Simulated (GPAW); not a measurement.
# Li K ELNES/XANES of LiPd (P-6m2) from DFT, part 2 of 3

What does one-electron theory with a core hole give for the Li K edge of LiPd (P-6m2)?

GPAW 26.7.0; X-ray absorption from dipole matrix elements to empty bands, plane-wave PAW LDA.

So far. Step 2 (The field without a hole): The mesh shows no gap, so the system is treated as a metal and the core electron is put at the Fermi level (neutral cell). Step 3 (Spectrum without a core hole, Li atom 2): Main maxima below 24 eV (height): 1.3 eV (0.97), 2.5 eV (0.78), 3.6 eV (0.79), 6.7 eV (0.81), 8.7 eV (0.98) and 12.1 eV (1.88). A K edge sees empty p states on the absorber.

## 5. Spectrum with XCH, Li atom 2

The holes are 6.9 Å apart. In GPAW the data set carries the hole's charge, so charge=0 means a charged cell and charge=-1 a neutral one. The excited electron is kept in the cell, where it fills the lowest empty states and screens the hole. After the field has converged, empty bands are computed with the density fixed and the dipole matrix elements are summed.

xas.py

```python
import numpy as np
from ase import Atoms
from ase.parallel import parprint, paropen
from gpaw import GPAW, PW, FermiDirac, Mixer, MixerDif, setup_paths
from gpaw.test import gen
setup_paths.insert(0, '.')
gen('Li', name='fch1s', xcname='LDA', corehole=(1, 0, 1), write_xml=True)
from gpaw.mpi import world
world.barrier()

atoms = Atoms('Pd12Li12',
    cell=[[5.5346, 0, 4.1306],
     [-2.7673, 4.7931042, 4.1306],
     [-2.7673, -4.7931042, 4.1306]],
    scaled_positions=[[0.16666667, 0.33333333, 0],
     [0.5, 0.66666667, 0.33333333],
     [0.16666667, 0.83333333, 0.5],
     [0.66666667, 0.33333333, 0.5],
     [0.83333333, 0, 0.66666667],
     [0.33333333, 0, 0.16666667],
     [0.83333333, 0.5, 0.16666667],
     [0.33333333, 0.5, 0.66666667],
     [0.5, 0.16666667, 0.83333333],
     [0, 0.66666667, 0.83333333],
     [0.66666667, 0.83333333, 0],
     [0, 0.16666667, 0.33333333],
     [0, 0, 0],
     [0.33333333, 0.33333333, 0.33333333],
     [0, 0.5, 0.5],
     [0.5, 0, 0.5],
     [0.66666667, 0.66666667, 0.66666667],
     [0.16666667, 0.66666667, 0.16666667],
     [0.66666667, 0.16666667, 0.16666667],
     [0.16666667, 0.16666667, 0.66666667],
     [0.33333333, 0.83333333, 0.83333333],
     [0.83333333, 0.33333333, 0.83333333],
     [0.5, 0.5, 0],
     [0.83333333, 0.83333333, 0.33333333]],
    pbc=True)
atoms.calc = calc = GPAW(legacy_gpaw=True, mode=PW(500), xc='LDA', setups={12: 'fch1s'},
    kpts={'size': (3, 3, 3), 'gamma': True}, occupations=FermiDirac(0.1),
    charge=-1, mixer=Mixer(0.1, 5, 50), maxiter=150,
    convergence={'density': 0.0001}, txt='scf.txt')
energy = atoms.get_potential_energy() + calc.get_reference_energy()
ef = calc.get_fermi_level()
out = dict(energy=energy, fermi=ef, forces=atoms.get_forces().tolist())
parprint(f'all-electron energy {energy:.4f} eV, Fermi level {ef:.4f} eV')
ev = np.array([[calc.get_eigenvalues(k, s) for k in range(len(calc.get_ibz_k_points()))] for s in range(calc.get_number_of_spins())])
out['homo'], out['lumo'], out['counts'] = ev[ev < ef].max(), ev[ev > ef].min(), sorted(set((ev < ef).sum((0, 2)).tolist()))
out['filled'] = (ev[:, 0] < ef).sum(1).tolist()

from ase.units import Ha
from gpaw.xas import dipole_matrix_elements
nb = int(calc.get_number_of_electrons() / 2) + 258
top, nb = nb, nb + 8 + nb // 12
nscf = calc.fixed_density(kpts={'size': (3, 3, 3), 'gamma': True}, nbands=nb,
    convergence={'bands': top, 'eigenstates': 1e-5}, maxiter=60, txt='nscf.txt')
cell = atoms.cell.array
ops = [cell.T @ U.T @ np.linalg.inv(cell.T) for U in nscf.wfs.kd.symmetry.op_scc]
E = np.arange(-6, 34, 0.1)
fwhm = np.interp(E, [4, 25], [0.9, 3.5])
Y, X, zero, highest = 0, 0, 1e9, 1e9
for spin in range(nscf.get_number_of_spins()):
    wfs = nscf.wfs
    A = dipole_matrix_elements(wfs.setups[12])
    eps = np.zeros((wfs.kd.nibzkpts, nb))
    d = np.zeros((3, A.shape[1], wfs.kd.nibzkpts, nb), complex)
    for kpt in wfs.kpt_u:
        if kpt.s == spin and 12 in kpt.P_ani:
            eps[kpt.k] = kpt.eps_n * Ha
            d[:, :, kpt.k] = (kpt.weight * wfs.nspins / 2) ** 0.5 * np.inner(A, kpt.P_ani[12])
    world.sum(eps)
    world.sum(d)
    T = np.einsum('amkn,bmkn->abkn', d, d.conj()).real
    T = sum(np.einsum('ai,ijkn,bj->abkn', R, T, R) for R in ops) / len(ops)
    empty = eps > ef
    zero, highest = min(zero, eps[empty].min()), min(highest, eps[:, top - 1].min())
    lines = [(eps, T, empty)] if spin == 0 else lines + [(eps, T, empty)]
for eps, T, empty in lines:
    f = np.einsum('aakn->akn', T).reshape(3, -1)
    x = eps.ravel() - zero
    w = np.interp(x, E, fwhm) / 2.35482
    g = np.exp(-0.5 * ((E[:, None] - x) / w) ** 2) / (w * (2 * np.pi) ** 0.5)
    Y = Y + (f * empty.ravel()) @ g.T
    X = X + (f * ~empty.ravel()) @ g.T
out.update(E=E.round(2).tolist(), xas=Y.tolist(), xes=X.tolist(), zero=zero, valid=highest - zero, nk=len(eps), nb=nb)
for i in range(0, len(E), 10):
    parprint(f'{E[i]:7.2f}', *(f'{v:10.3e}' for v in Y[:, i]))
import json
with paropen('out.json', 'w') as f:
    json.dump(out, f)
```

On the command line:

```bash
$ OMP_NUM_THREADS=1 mpirun -n 4 gpaw python xas.py
```

Numbers of over 12 decimals in the logs are rounded to 6 here.

The log of the run:

```text
Input parameters:
  charge: -1
  convergence: {density: 0.0001}
  kpts: {gamma: True,
         size: (3, 3, 3)}
  maxiter: 150
  mixer: {backend: pulay,
          beta: 0.1,
          method: separate,
          nmaxold: 5,
          weight: 50}
  mode: {ecut: 500.0,
         name: pw}
  occupations: {fixmagmom: False,
                name: fermi-dirac,
                width: 0.1}
  setups: {12: fch1s}

Initialize ...

[... PAW data sets ...]

Reference energy: -1647504.854122  # eV

Spin-paired calculation

[... convergence settings ...]
Symmetries present (total): 6
  [... symmetry matrices ...]

27 k-points: 3 x 3 x 3 Monkhorst-Pack grid
6 k-points in the irreducible part of the Brillouin zone
       k-points in crystal coordinates                weights
   0:     0.00000000    0.00000000    0.00000000          1/27
   1:     0.33333333    0.00000000   -0.33333333          6/27
   2:     0.33333333    0.00000000    0.00000000          6/27
   3:     0.33333333    0.33333333   -0.33333333          6/27
   4:     0.33333333    0.33333333    0.00000000          6/27
   5:     0.33333333    0.33333333    0.33333333          2/27

Wave functions: Plane wave expansion
  Cutoff energy: 500.000 eV
  Number of coefficients (min, max): 8333, 8385
  Pulay-stress correction: 0.000000 eV/Ang^3 (de/decut=0.000000)
  Using FFTW library
  Wavefunction extrapolation:
    Improved wavefunction reuse through dual PAW basis

Occupation numbers: Fermi-Dirac:
  width: 0.1000  # eV

Eigensolver
   Davidson(niter=2)

Densities:
  Coarse grid: 36*36*36 grid
  Fine grid: 72*72*72 grid
  Total Charge: 0.000000

Density mixing:
  Method: separate
  Backend: pulay
  Linear mixing parameter: 0.1
  old densities: 5
  Width of damping distribution: 1.1
  Damping of long wavelength oscillations: 50

[... Hamiltonian set-up ...]
Number of atoms: 24
Number of atomic orbitals: 192
Number of bands in calculation: 127
Number of valence electrons: 205
Bands to converge: occupied

... initialized

Initializing position-dependent things.

Density initialized from atomic densities
Creating initial wave functions:
  127 bands from LCAO basis set

                        Li
             Li    Li    Pd

              Pd    PLi    Pd
         Pd     Pd    Pd
                  Li    Li
             Li  PdLi   PdLi

               Li   PLi
                Pd    Pd

                   Li

Atomic positions and initial magnetic moments

Positions:
   0 Pd     0.000000    1.597701    2.065300    ( 0.0000,  0.0000,  0.0000)
   1 Pd     0.000000    1.597701    6.195900    ( 0.0000,  0.0000,  0.0000)
   2 Pd    -2.767300    1.597701    6.195900    ( 0.0000,  0.0000,  0.0000)
   3 Pd     1.383650   -0.798851    6.195900    ( 0.0000,  0.0000,  0.0000)
   4 Pd     2.767300   -3.195403    6.195900    ( 0.0000,  0.0000,  0.0000)
   5 Pd     1.383650   -0.798851    2.065300    ( 0.0000,  0.0000,  0.0000)
   6 Pd     2.767300    1.597701    6.195900    ( 0.0000,  0.0000,  0.0000)
[...]
21 Li     1.383650   -2.396552    8.261200    ( 0.0000,  0.0000,  0.0000)
  22 Li     1.383650    2.396552    4.130600    ( 0.0000,  0.0000,  0.0000)
  23 Li     1.383650    2.396552    8.261200    ( 0.0000,  0.0000,  0.0000)

Unit cell:
           periodic     x           y           z      points  spacing
  1. axis:    yes    5.534600    0.000000    4.130600    36     0.1916
  2. axis:    yes   -2.767300    4.793104    4.130600    36     0.1916
  3. axis:    yes   -2.767300   -4.793104    4.130600    36     0.1916

  Lengths:   6.906059   6.906059   6.906059
  Angles:   87.902061  87.902061  87.902061

Effective grid spacing dv^(1/3) = 0.1917

iter:   1  -169.503415
iter:   2  -123.607123   -0.23  -0.86
iter:   3  -110.880024   -0.01  -1.10
iter:   4  -109.089509   -1.17  -1.62
iter:   5  -108.700154   -1.63  -1.70
iter:   6  -108.322873   -2.08  -1.70
iter:   7  -108.096360   -1.99  -2.00
iter:   8  -108.069091   -3.14  -2.55
iter:   9  -108.069087c  -3.60  -2.71
iter:  10  -108.071626c  -3.67  -2.88
iter:  11  -108.070670c  -4.33  -3.37
iter:  12  -108.070634c  -4.79  -3.60
iter:  13  -108.070683c  -5.10  -3.69
iter:  14  -108.070528c  -5.48  -3.90
iter:  15  -108.070552c  -6.03  -4.09c
iter:  16  -108.070543c  -6.40  -4.16c
iter:  17  -108.070561c  -6.76  -4.35c
iter:  18  -108.070554c  -7.33  -4.52c
iter:  19  -108.070546c  -7.65c -4.55c

Converged after 19 iterations.

Dipole moment: (0.000000, 0.000000, 0.000000) |e|*Ang

Energy contributions relative to reference atoms: (reference = -1647504.854122)

Kinetic:        -23.566656
Potential:      -27.823532
External:        +0.000000
XC:             -54.079419
Entropy (-ST):   -0.303412
Local:           -2.449233
SIC:             +0.000000
--------------------------
Free energy:   -108.222252
Extrapolated:  -108.070546

Showing only first 2 kpts
 Kpt  Band  Eigenvalues  Occupancy
  0   100      5.62984    1.56420
  0   101      5.65482    1.47312
  0   102      5.65483    1.47309
  0   103      6.13920    0.04310

  1   100      4.88647    1.99967
  1   101      4.88728    1.99967
  1   102      5.86968    0.49186
[...]
Fermi level: 5.75764

No gap
No difference between direct/indirect transitions

Forces in eV/Ang:
  0 Pd    0.01646   -0.22691   -0.63185
  1 Pd    0.00000    0.01645    0.00000
  2 Pd    0.04634   -0.02675    0.00000
  3 Pd    0.01424   -0.00822   -0.00000
  4 Pd   -0.01646   -0.22691    0.63185
  5 Pd   -0.20474    0.09920   -0.63185
  6 Pd   -0.04634   -0.02675    0.00000
[...]
21 Li    0.01730   -0.07152   -0.04038
 22 Li    0.03827   -0.02210    0.00000
 23 Li    0.05329    0.05075   -0.04038
Scalar-relativistic atomic LDA calculation for Li (Lithium, Z=3)
Core hole in 1s state (1s occupation: 1.0)
300 radial gridpoints.
|------------------------------------------------|
|------------------------------------------------|
[... the atom generator's iteration count ...]

Energy contributions:
-------------------------
Kinetic:       +4.802428
XC:            -0.868730
Potential:     -8.792701
-------------------------
Total:         -4.859003

state      eigenvalue         ekin         rmax
-----------------------------------------------
1s^1.0 :    -3.111117     4.172383        0.342
2s^1.0 :    -0.451969     0.630045        2.146
2p^0.0 :    -0.373048     0.566752        1.896
-----------------------------------------------
(units: Bohr and Hartree)

Generating PAW setup
Kinetic energy of the core from tauc = 4.172937
Cutoffs:
rc(s)=2.000
rc(p)=2.000
rc(d)=2.000
rc(vbar)=1.800
rc(comp)=2.000
rc(nct)=2.000

Kinetic energy of the core states: 4.172383
Charge: 1.0
Core electrons: 1.0
Valence electrons: 1.0
Pseudo-core charge: 0.040575
Shape function alpha=2.500
Pseudo-electron charge 1.068451
state    eigenvalue         norm
--------------------------------
2s(1) :    -0.451969     1.027876
*s    :     0.548031
2p(0) :    -0.373048     0.945113
*p    :     0.626952
*d    :     0.000000
--------------------------------

Diagonalizing with gridspacing h=0.050

state   all-electron     PAW
-------------------------------
2s:      -0.451969    -0.451984
2p:      -0.373048    -0.373160
*d:                   -0.093511
*f:                   -0.020693
-------------------------------
all-electron energy -1647612.9247 eV, Fermi level 5.7576 eV
[...]
31.00  1.712e-03  1.712e-03  1.971e-03
  32.00  1.758e-03  1.758e-03  1.746e-03
  33.00  1.699e-03  1.699e-03  1.427e-03
```

The job ended after 5.6 min (4 MPI ranks of Arm Neoverse V1, shared host; peak memory 0.55 GiB).

The Li K spectrum, Li atom 2, excited-electron core hole (neutral cell) (energy from the lowest empty level; intensity scaled to a mean of 1 over the first 20 eV; polarised curves are means over the symmetry-equivalent atoms):

```csv
E (eV),isotropic,ε ⊥ c,ε ∥ c
-2.0,0.00,0.00,0.00
-0.5,0.08,0.10,0.03
1.0,1.65,1.98,0.99
2.5,0.84,0.80,0.93
4.0,0.61,0.63,0.57
5.5,0.85,0.90,0.76
7.0,1.37,1.40,1.31
8.5,1.25,1.28,1.20
10.0,1.55,1.38,1.88
11.5,1.58,1.59,1.57
13.0,0.87,0.78,1.07
14.5,0.73,0.70,0.80
16.0,0.68,0.63,0.79
17.5,0.64,0.71,0.50
19.0,0.64,0.74,0.43
20.5,0.56,0.61,0.47
22.0,0.51,0.52,0.47
23.5,0.47,0.48,0.44
25.0,0.46,0.43,0.51
26.5,0.49,0.43,0.62
28.0,0.53,0.48,0.64
29.5,0.59,0.54,0.69
31.0,0.63,0.60,0.70
```

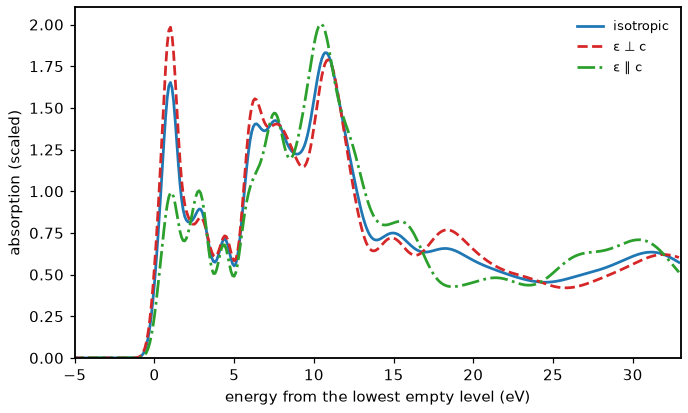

The Li K edge, Li atom 2, excited-electron core hole (neutral cell): main maxima at 1.0, 7.6 and 10.7 eV.

Main maxima below 24 eV (height): 1.0 eV (1.65), 2.8 eV (0.89), 6.4 eV (1.40), 7.6 eV (1.42), 10.7 eV (1.83) and 15.0 eV (0.75). 

The total-energy difference is 56.34 eV. One term is added: -3.34 eV, since the hole is spin-paired here and a spin-polarised one costs that much less in the free atom (computed apart). The photon energy is then 53.00 eV. The tabulated edge of the element is 54.7 eV. The functional leaves an error in such absolute values: in the free atom LDA prices this hole 1.0 eV below PBE (computed apart), and PBE is itself good to a few eV.

## 6. Spectrum with FCH, Li atom 2

The holes are 6.9 Å apart. In GPAW the data set carries the hole's charge, so charge=0 means a charged cell and charge=-1 a neutral one. The excited electron is left out and a uniform background balances the charge. After the field has converged, empty bands are computed with the density fixed and the dipole matrix elements are summed.

Changed against the first core-hole run: core hole to FCH.

xas.py, as its differences from that of step 5:

```diff
@@ -41,3 +41,3 @@
     kpts={'size': (3, 3, 3), 'gamma': True}, occupations=FermiDirac(0.1),
-    charge=-1, mixer=Mixer(0.1, 5, 50), maxiter=150,
+    charge=0, mixer=Mixer(0.1, 5, 50), maxiter=150,
     convergence={'density': 0.0001}, txt='scf.txt')
```

The log of the run:

```text
Input parameters:
  convergence: {density: 0.0001}
  kpts: {gamma: True,
         size: (3, 3, 3)}
  maxiter: 150
  mixer: {backend: pulay,
          beta: 0.1,
          method: separate,
          nmaxold: 5,
          weight: 50}
  mode: {ecut: 500.0,
         name: pw}
  occupations: {fixmagmom: False,
                name: fermi-dirac,
                width: 0.1}
  setups: {12: fch1s}

Initialize ...

[...]
*p    :     0.626952
*d    :     0.000000
--------------------------------

Diagonalizing with gridspacing h=0.050

state   all-electron     PAW
-------------------------------
2s:      -0.451969    -0.451984
2p:      -0.373048    -0.373160
*d:                   -0.093511
*f:                   -0.020693
-------------------------------
all-electron energy -1647618.6369 eV, Fermi level 5.6318 eV
[...]
32.00  1.753e-03  1.753e-03  1.766e-03
  33.00  1.701e-03  1.701e-03  1.449e-03
[key lines of the parts left out:]
Converged after 19 iterations.
Dipole moment: (0.000000, 0.000000, 0.000000) |e|*Ang
Free energy:   -113.919758
Fermi level: 5.63184
```

Elapsed: 5.5 min, on 4 MPI ranks; peak memory 0.55 GiB.

```csv
E (eV),first run,this run
-2.0,0.00,0.00
-1.0,0.00,0.00
0.0,0.45,0.42
1.0,1.65,1.67
2.0,0.83,0.85
3.0,0.87,0.90
4.0,0.61,0.58
5.0,0.55,0.57
6.0,1.31,1.24
7.0,1.37,1.37
8.0,1.36,1.39
9.0,1.22,1.22
10.0,1.55,1.48
11.0,1.80,1.80
12.0,1.33,1.37
13.0,0.87,0.91
14.0,0.71,0.70
15.0,0.75,0.75
16.0,0.68,0.69
17.0,0.63,0.63
18.0,0.66,0.65
19.0,0.64,0.64
20.0,0.59,0.59
21.0,0.54,0.54
22.0,0.51,0.51
23.0,0.48,0.48
24.0,0.46,0.46
25.0,0.46,0.45
26.0,0.48,0.47
27.0,0.50,0.50
28.0,0.53,0.53
29.0,0.57,0.56
30.0,0.61,0.60
31.0,0.63,0.63
32.0,0.62,0.62
```

The scaled spectrum changes by 4 % r.m.s. The highest intensity below 16 eV goes from 10.7 eV (1.83) to 10.8 eV (1.81).

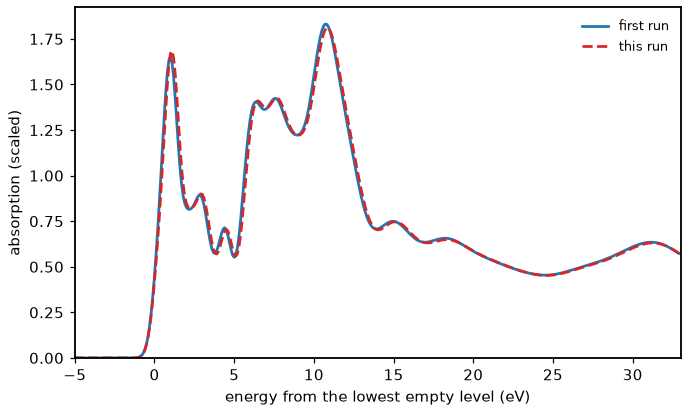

The effect of the change (core hole to FCH).

The photon energy of the zero moves by -0.00 eV.

## 7. Reference energy of the supercell

The cell and mesh change for the next run, so it gets a reference energy of its own.

scf.py

```python
import numpy as np
from ase import Atoms
from ase.parallel import parprint, paropen
from gpaw import GPAW, PW, FermiDirac, Mixer, MixerDif, setup_paths
from gpaw.test import gen
setup_paths.insert(0, '.')
gen('Li', name='nch1s', xcname='LDA', corehole=(1, 0, 0), write_xml=True)
from gpaw.mpi import world
world.barrier()

atoms = Atoms('Pd6Li6',
    cell=[[4.15095, 2.3965521, 0],
     [4.15095, -2.3965521, 0],
     [0, 0, -8.2612]],
    scaled_positions=[[0.33333333, 0.66666667, 0.75],
     [0.33333333, 0.66666667, 0.25],
     [0.66666667, 0, 0.75],
     [0.66666667, 0, 0.25],
     [0, 0.33333333, 0.75],
     [0, 0.33333333, 0.25],
     [0, 0, 0],
     [0, 0, 0.5],
     [0.33333333, 0.33333333, 0],
     [0.33333333, 0.33333333, 0.5],
     [0.66666667, 0.66666667, 0],
     [0.66666667, 0.66666667, 0.5]],
    pbc=True)
atoms.calc = calc = GPAW(legacy_gpaw=True, mode=PW(500), xc='LDA', setups={6: 'nch1s'},
    kpts={'size': (4, 4, 2), 'gamma': True}, occupations=FermiDirac(0.1),
    charge=0, mixer=Mixer(0.1, 5, 50), maxiter=150,
    convergence={'density': 0.0001}, txt='scf.txt')
energy = atoms.get_potential_energy() + calc.get_reference_energy()
ef = calc.get_fermi_level()
out = dict(energy=energy, fermi=ef, forces=atoms.get_forces().tolist())
parprint(f'all-electron energy {energy:.4f} eV, Fermi level {ef:.4f} eV')
ev = np.array([[calc.get_eigenvalues(k, s) for k in range(len(calc.get_ibz_k_points()))] for s in range(calc.get_number_of_spins())])
out['homo'], out['lumo'], out['counts'] = ev[ev < ef].max(), ev[ev > ef].min(), sorted(set((ev < ef).sum((0, 2)).tolist()))
out['filled'] = (ev[:, 0] < ef).sum(1).tolist()
import json
with paropen('out.json', 'w') as f:
    json.dump(out, f)
```

On the command line:

```bash
$ OMP_NUM_THREADS=1 mpirun -n 4 gpaw python scf.py
```

The log of the run:

```text
Input parameters:
  convergence: {density: 0.0001}
  kpts: {gamma: True,
         size: (4, 4, 2)}
  maxiter: 150
  mixer: {backend: pulay,
          beta: 0.1,
          method: separate,
          nmaxold: 5,
          weight: 50}
  mode: {ecut: 500.0,
         name: pw}
  occupations: {fixmagmom: False,
                name: fermi-dirac,
                width: 0.1}
  setups: {6: nch1s}

Initialize ...

[...]
2s(1) :    -0.105610     0.995217
*s    :     0.894390
2p(0) :    -0.041382     0.995581
*p    :     0.958618
*d    :     0.000000
--------------------------------

Diagonalizing with gridspacing h=0.050

state   all-electron     PAW
-------------------------------
2s:      -0.105610    -0.105589
2p:      -0.041382    -0.041286
*d:                    0.026692
*f:                    0.061621
-------------------------------
all-electron energy -823834.4678 eV, Fermi level 5.6790 eV
[key lines of the parts left out:]
Converged after 22 iterations.
Dipole moment: (-0.000000, -0.000000, 0.000000) |e|*Ang
Free energy:    -48.446646
Fermi level: 5.67899
```

The job ended after 24 s (4 MPI ranks; peak memory 0.28 GiB; 97 s of CPU time).

Reference energy: -823834.468 eV with the cores included.

(Part 2 of 3 ends here.)

[Banner, clock and machine lines of the logs are left out without a mark of their own.]

[Logs are printed without paths, hosts, clocks, repeated set-up lines and the standing remarks that a program may print on its own settings, such as how far it seeks lower states.]

[Hosts, paths, dates, database ids (printed as entryN), source tags and the programs' standing remarks are cut or masked in the printed files.]

[Lists of maxima count a maximum above −3 eV only where it reaches 4 % of the highest in the window and stands out from its surroundings by 2 % of it (1.5 % where it reaches 55 %); shoulders and weaker maxima are passed over, and of the rest the first, up to two pre-edge ones and the few strongest are named.]
